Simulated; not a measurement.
# C3H8O2: one molecule under many settings

Aim: run C3H8O2 under a spread of inputs, and see what each costs and gives.

Computed with an electronic-structure code, Gaussian basis. Level: the settings change from run to run.

**1. The relaxed structure**

An earlier PBE0-D4 in a triple-zeta def2 set relaxation fixed the geometry.

SMILES `COCOC`, 13 atoms, charge 0, spin multiplicity 1.

Atoms are counted from 1 here; the program's logs count them from 0.

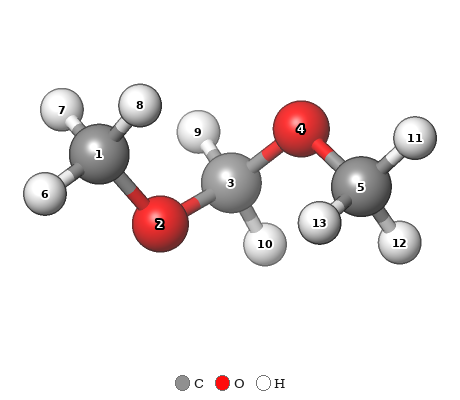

The geometry (carbon grey, oxygen red, hydrogen white); atoms are numbered from 1 in the order of the file.

**2. PBEsol/ANO-RCC-VTZP**

This run has atoms shaken by 0.15 Å, a point charge of 1.00 e beside it, D3(BJ) with three-body dispersion.

Input file in.yaml:

```yaml
crystal:
  periodic: [false, false, false]
  atoms:
    - {symbol: C, position_ang: [-1.128273, -0.878039, 1.232560]}
    - {symbol: O, position_ang: [0.262319, -0.404050, 1.032849]}
    - {symbol: C, position_ang: [0.807892, -0.721153, -0.348463]}
    - {symbol: O, position_ang: [0.012541, 0.130581, -1.055029]}
    - {symbol: C, position_ang: [0.381519, 1.330515, -1.136585]}
    - {symbol: H, position_ang: [-1.304950, -0.373987, 2.044440]}
    - {symbol: H, position_ang: [-1.183204, -1.975423, 1.152272]}
    - {symbol: H, position_ang: [-1.838651, -0.679601, 0.456075]}
    - {symbol: H, position_ang: [0.826105, -1.670065, -0.273463]}
    - {symbol: H, position_ang: [2.025242, -0.164194, -0.091575]}
    - {symbol: H, position_ang: [-0.344058, 1.826947, -2.223971]}
    - {symbol: H, position_ang: [1.350939, 1.594350, -1.359091]}
    - {symbol: H, position_ang: [0.127004, 2.033881, -0.303303]}
basis:
  gaussian: {orbitals: ANO-RCC-VTZP, point_charges: [{charge: 1.00, position_ang: [6.825, 0.503, -0.249]}]}
hamiltonian: {xc: {name: PBEsol}, dispersion: d3bjatm}
output: {forces: true}
```

Started as:

```console
$ dft run in.yaml --threads 4 --pin off --events-out ev --progress --plain --max-ram 10444MiB
```

Standard output (excerpt; [...] marks lines left out):

```text
Functional definition: PBEsol
  name "PBEsol"
  cite "Perdew et al., Phys. Rev. Lett. 100, 136406 (2008) doi:10.1103/PhysRevLett.100.136406"
  cite "Perdew, Burke & Ernzerhof, Phys. Rev. Lett. 77, 3865 (1996) doi:10.1103/PhysRevLett.77.3865"
  parent pbesol
[...]
1537 factors; their error is unknown
[...]
mean field -7301.32061363 eV, -268.3185835380 hartree, gradient 2.2e-5 eV, S^2 0.000000; 0 other end points of the search recorded, 0 dependent functions left out
[...]
reference -7301.32070898 eV, -268.3185870421 hartree; 21, 21 occupied and 241, 241 virtual orbitals, 1537 factors
Total energy: -7301.39955291 eV, -268.3214845030 hartree
Relativity: scalar
Atom 0 at    -1.128273    -0.878039     1.232560 Å, force     3.226423    -2.767630    -4.921571 eV/Å
Atom 1 at     0.262319    -0.404050     1.032849 Å, force    -0.002300    -1.110059    -0.203512 eV/Å
Atom 2 at     0.807892    -0.721153    -0.348463 Å, force     1.639495    10.836750     5.351885 eV/Å
Atom 3 at     0.012541     0.130581    -1.055029 Å, force    -0.737654    -7.488513    -1.925762 eV/Å
Atom 4 at     0.381519     1.330515    -1.136585 Å, force    -3.670339     8.005478    -2.993682 eV/Å
Atom 5 at    -1.304950    -0.373987     2.044440 Å, force    -1.829895     2.088864     5.176192 eV/Å
Atom 6 at    -1.183204    -1.975423     1.152272 Å, force     0.303651    -0.321141     1.200133 eV/Å
Atom 7 at    -1.838651    -0.679601     0.456075 Å, force    -0.434021     1.331430    -1.052682 eV/Å
Atom 8 at     0.826105    -1.670065    -0.273463 Å, force    -0.313364    -7.388246    -1.452469 eV/Å
Atom 9 at     2.025242    -0.164194    -0.091575 Å, force    -2.969124    -1.728390    -1.311420 eV/Å
Atom 10 at    -0.344058     1.826947    -2.223971 Å, force     2.088933    -0.945772     2.992401 eV/Å
Atom 11 at     1.350939     1.594350    -1.359091 Å, force     3.103872    -0.047376    -0.916576 eV/Å
Atom 12 at     0.127004     2.033881    -0.303303 Å, force    -0.390227    -0.466685     0.045412 eV/Å
Dipole moment:    -0.206085    -0.163615    -0.109722 e Å
```

Wall time 5.5 s (4 threads of Arm Neoverse V2, shared host).

Largest force 12.197 eV/Å, dipole 1.37 D.

**3. SVWN5/ANO-RCC-VTZP**

Set apart from the defaults: a grid of angular degree 23.

Input file in.yaml:

```yaml
crystal:
  periodic: [false, false, false]
  atoms:
    - {symbol: C, position_ang: [-1.024403, -0.789335, 1.349833]}
    - {symbol: O, position_ang: [0.262212, -0.255309, 1.139680]}
    - {symbol: C, position_ang: [0.811356, -0.614833, -0.087446]}
    - {symbol: O, position_ang: [0.154059, -0.062337, -1.182595]}
    - {symbol: C, position_ang: [0.296384, 1.336677, -1.267569]}
    - {symbol: H, position_ang: [-1.339626, -0.485447, 2.347642]}
    - {symbol: H, position_ang: [-1.007546, -1.886208, 1.298245]}
    - {symbol: H, position_ang: [-1.743473, -0.416411, 0.613684]}
    - {symbol: H, position_ang: [0.761774, -1.701439, -0.234493]}
    - {symbol: H, position_ang: [1.856155, -0.280572, -0.049276]}
    - {symbol: H, position_ang: [-0.214209, 1.657259, -2.175232]}
    - {symbol: H, position_ang: [1.355276, 1.620411, -1.333216]}
    - {symbol: H, position_ang: [-0.147560, 1.842641, -0.404458]}
basis:
  gaussian: {orbitals: ANO-RCC-VTZP, final_grid: {core_spheres: 8, valence_spheres: 7, degree: 23}}
hamiltonian: {xc: {name: SVWN5}}
```

The command is unchanged.

Standard output:

```text
Functional definition: SVWN5
  name "SVWN5"
  cite "Dirac, Proc. Camb. Phil. Soc. 26, 376 (1930) doi:10.1017/S0305004100016108"
  cite "Slater, Phys. Rev. 81, 385 (1951) doi:10.1103/PhysRev.81.385"
  cite "Vosko, Wilk & Nusair, Can. J. Phys. 58, 1200 (1980) doi:10.1139/p80-159"
  exchange = slater_x
  correlation = vwn5_c
1537 factors; their error is unknown
mean field evaluation 1: about -7269.6732 eV, gradient 7.7e1 eV
mean field evaluation 2: about -7245.7382 eV, gradient 1.3e2 eV
mean field evaluation 4: about -7282.4635 eV, gradient 1.0e1 eV
mean field evaluation 8: about -7282.6376 eV, gradient 3.6e-1 eV
mean field evaluation 16: about -7282.5919 eV, gradient 1.1e-4 eV
mean field -7282.59194103 eV, -267.6303175148 hartree, gradient 2.0e-5 eV, S^2 0.000000; 0 other end points of the search recorded, 0 dependent functions left out
reference -7282.59203072 eV, -267.6303208109 hartree; 21, 21 occupied and 241, 241 virtual orbitals, 1537 factors
Total energy: -7282.59203072 eV, -267.6303208109 hartree
Relativity: scalar
```

Wall time 2.1 s (4 threads of Arm Neoverse V2, shared host).

**4. RPBE/STO-3G**

Options: D3(BJ) with three-body dispersion.

Changes to in.yaml since step 3:

```diff
@@ -17,3 +17,4 @@
 basis:
-  gaussian: {orbitals: ANO-RCC-VTZP, final_grid: {core_spheres: 8, valence_spheres: 7, degree: 23}}
-hamiltonian: {xc: {name: SVWN5}}
+  gaussian: {orbitals: STO-3G}
+hamiltonian: {xc: {name: RPBE}, dispersion: d3bjatm}
+output: {forces: true}
```

The command is unchanged.

Standard output (excerpt; [...] marks lines left out):

```text
Functional definition: RPBE
  name "RPBE"
  cite "Hammer, Hansen & Nørskov, Phys. Rev. B 59, 7413 (1999) doi:10.1103/PhysRevB.59.7413"
  cite "Perdew, Burke & Ernzerhof, Phys. Rev. Lett. 77, 3865 (1996) doi:10.1103/PhysRevLett.77.3865"
[...]
475 factors; integrals over basis functions are off by at most 4.3e-5 eV
[...]
mean field -7239.78259127 eV, -266.0571029282 hartree, gradient 5.2e-6 eV, S^2 0.000000; 0 other end points of the search recorded, 0 dependent functions left out
[...]
reference -7239.78261579 eV, -266.0571038295 hartree; 21, 21 occupied and 12, 12 virtual orbitals, 475 factors
Total energy: -7240.75467061 eV, -266.0928261853 hartree
Atom 0 at    -1.024403    -0.789335     1.349833 Å, force    -0.934991    -0.776045    -0.335225 eV/Å
Atom 1 at     0.262212    -0.255309     1.139680 Å, force     1.678601     2.482859     3.533221 eV/Å
[...]
Atom 3 at     0.154059    -0.062337    -1.182595 Å, force    -2.417100    -1.924592    -3.452587 eV/Å
Atom 4 at     0.296384     1.336677    -1.267569 Å, force     0.541269     1.073612     0.378392 eV/Å
Atom 5 at    -1.339626    -0.485447     2.347642 Å, force    -0.346957     0.272296     0.883039 eV/Å
Atom 6 at    -1.007546    -1.886208     1.298245 Å, force    -0.274677    -0.994595    -0.035582 eV/Å
Atom 7 at    -1.743473    -0.416411     0.613684 Å, force    -0.898643     0.209233    -0.632513 eV/Å
Atom 8 at     0.761774    -1.701439    -0.234493 Å, force     0.080435    -1.309949    -0.436227 eV/Å
Atom 9 at     1.856155    -0.280572    -0.049276 Å, force     1.332237     0.242114     0.281743 eV/Å
Atom 10 at    -0.214209     1.657259    -2.175232 Å, force    -0.473066     0.347819    -0.793614 eV/Å
Atom 11 at     1.355276     1.620411    -1.333216 Å, force     0.882405     0.535330    -0.030589 eV/Å
Atom 12 at    -0.147560     1.842641    -0.404458 Å, force    -0.349187     0.733808     0.768898 eV/Å
Dipole moment:    -0.019887     0.015033     0.002167 e Å
```

Wall time 0.5 s (4 threads of Arm Neoverse V2, shared host).

Largest force 4.633 eV/Å, dipole 0.12 D.

**5. LC-wPBE/STO-3G**

Options: a point charge of -1.00 e beside it.

Changes to in.yaml since step 4:

```diff
@@ -17,4 +17,4 @@
 basis:
-  gaussian: {orbitals: STO-3G}
-hamiltonian: {xc: {name: RPBE}, dispersion: d3bjatm}
+  gaussian: {orbitals: STO-3G, point_charges: [{charge: -1.00, position_ang: [5.749, -0.766, -0.657]}]}
+hamiltonian: {xc: {name: LC-wPBE}}
 output: {forces: true}
```

Same command.

Standard output (excerpt; [...] marks lines left out):

```text
Functional definition: LC-wPBE
  name "LC-wPBE"
  cite "Vydrov & Scuseria, J. Chem. Phys. 125, 234109 (2006) doi:10.1063/1.2409292"
  cite "Heyd & Scuseria, J. Chem. Phys. 120, 7274 (2004) doi:10.1063/1.1668634"
  cite "Ernzerhof & Perdew, J. Chem. Phys. 109, 3313 (1998) doi:10.1063/1.476928"
  cite "Perdew, Burke & Ernzerhof, Phys. Rev. Lett. 77, 3865 (1996) doi:10.1103/PhysRevLett.77.3865"
  parent pbe
[...]
475 factors; integrals over basis functions are off by at most 4.3e-5 eV
209 factors; integrals over basis functions are off by at most 2.8e-6 eV
[...]
mean field -7235.31235033 eV, -265.8928246037 hartree, gradient 3.4e-5 eV, S^2 0.000000; 0 other end points of the search recorded, 0 dependent functions left out
[...]
reference -7235.31235033 eV, -265.8928246039 hartree; 21, 21 occupied and 12, 12 virtual orbitals, 475 factors
[...]
Atom 3 at     0.154059    -0.062337    -1.182595 Å, force    -2.032483    -1.270410    -2.534536 eV/Å
Atom 4 at     0.296384     1.336677    -1.267569 Å, force     0.608243     0.827559     0.342973 eV/Å
Atom 5 at    -1.339626    -0.485447     2.347642 Å, force    -0.228061     0.129244     0.460984 eV/Å
Atom 6 at    -1.007546    -1.886208     1.298245 Å, force    -0.240555    -0.449920    -0.002700 eV/Å
Atom 7 at    -1.743473    -0.416411     0.613684 Å, force    -0.534801     0.055948    -0.290027 eV/Å
Atom 8 at     0.761774    -1.701439    -0.234493 Å, force     0.132973    -0.743815    -0.261827 eV/Å
Atom 9 at     1.856155    -0.280572    -0.049276 Å, force     0.844526     0.013839     0.162882 eV/Å
Atom 10 at    -0.214209     1.657259    -2.175232 Å, force    -0.251985     0.213496    -0.408918 eV/Å
Atom 11 at     1.355276     1.620411    -1.333216 Å, force     0.359632     0.322310    -0.007244 eV/Å
Atom 12 at    -0.147560     1.842641    -0.404458 Å, force    -0.165300     0.441444     0.363699 eV/Å
Dipole moment:     0.076595     0.008534    -0.012310 e Å
```

Wall time 0.6 s (4 threads of Arm Neoverse V2, shared host).

Largest force 3.488 eV/Å, dipole 0.37 D.

**6. PBE0-DH/cc-pVTZ**

Options: multiplicity 3, a point charge of -1.00 e beside it.

Changes to in.yaml since step 5:

```diff
@@ -17,4 +17,5 @@
 basis:
-  gaussian: {orbitals: STO-3G, point_charges: [{charge: -1.00, position_ang: [5.749, -0.766, -0.657]}]}
-hamiltonian: {xc: {name: LC-wPBE}}
+  gaussian: {orbitals: cc-pVTZ, point_charges: [{charge: -1.00, position_ang: [5.782, -0.726, 0.497]}]}
+magnetization: {spin_polarized: true, initial_magnetization: 2}
+hamiltonian: {xc: {name: PBE0-DH}}
 output: {forces: true}
```

The command is unchanged.

Standard output (excerpt; [...] marks lines left out):

```text
Functional definition: PBE0-DH
  name "PBE0-DH"
  cite "Brémond & Adamo, J. Chem. Phys. 135, 024106 (2011) doi:10.1063/1.3604569"
  cite "Perdew, Burke & Ernzerhof, Phys. Rev. Lett. 77, 3865 (1996) doi:10.1103/PhysRevLett.77.3865"
[...]
1504 factors; integrals over basis functions are off by at most 1.2e-3 eV
[...]
a density is far from that of the atoms, so the factors are made again for it
1537 factors; integrals over basis functions are off by at most 1.1e-3 eV
[...]
mean field -7317.39273776 eV, -268.9092232058 hartree, gradient 3.6e-6 eV, S^2 2.008754; 8 other end points of the search recorded, 0 dependent functions left out
5 core orbitals not correlated: weight in the atoms' cores, before any rotation towards them, 1.000 or more for the frozen orbitals, at most 0.000 for the correlated occupied ones
[...]
Atom 3 at     0.154059    -0.062337    -1.182595 Å, force    -0.049519    -0.188819     0.951076 eV/Å
Atom 4 at     0.296384     1.336677    -1.267569 Å, force     0.389417     0.431622    -0.102226 eV/Å
Atom 5 at    -1.339626    -0.485447     2.347642 Å, force     0.099555     0.315252     0.143548 eV/Å
Atom 6 at    -1.007546    -1.886208     1.298245 Å, force     0.528514    -0.998247    -0.603278 eV/Å
Atom 7 at    -1.743473    -0.416411     0.613684 Å, force    -0.281989     0.355160    -0.994047 eV/Å
Atom 8 at     0.761774    -1.701439    -0.234493 Å, force    -0.258852     0.070105     0.592956 eV/Å
Atom 9 at     1.856155    -0.280572    -0.049276 Å, force    -0.231162    -0.036756     0.144563 eV/Å
Atom 10 at    -0.214209     1.657259    -2.175232 Å, force    -0.020452    -0.141655     0.087142 eV/Å
Atom 11 at     1.355276     1.620411    -1.333216 Å, force    -0.182150    -0.120579     0.021540 eV/Å
Atom 12 at    -0.147560     1.842641    -0.404458 Å, force    -0.153095    -0.065534    -0.074619 eV/Å
Dipole moment:     0.841859     0.293652    -0.194658 e Å
```

It took 63 s on 4 threads of Arm Neoverse V2, shared host; peak memory 1.3 GiB.

Largest force 3.720 eV/Å, dipole 4.38 D, ⟨S²⟩ 2.009.

(Continued in part 2 of 2.)
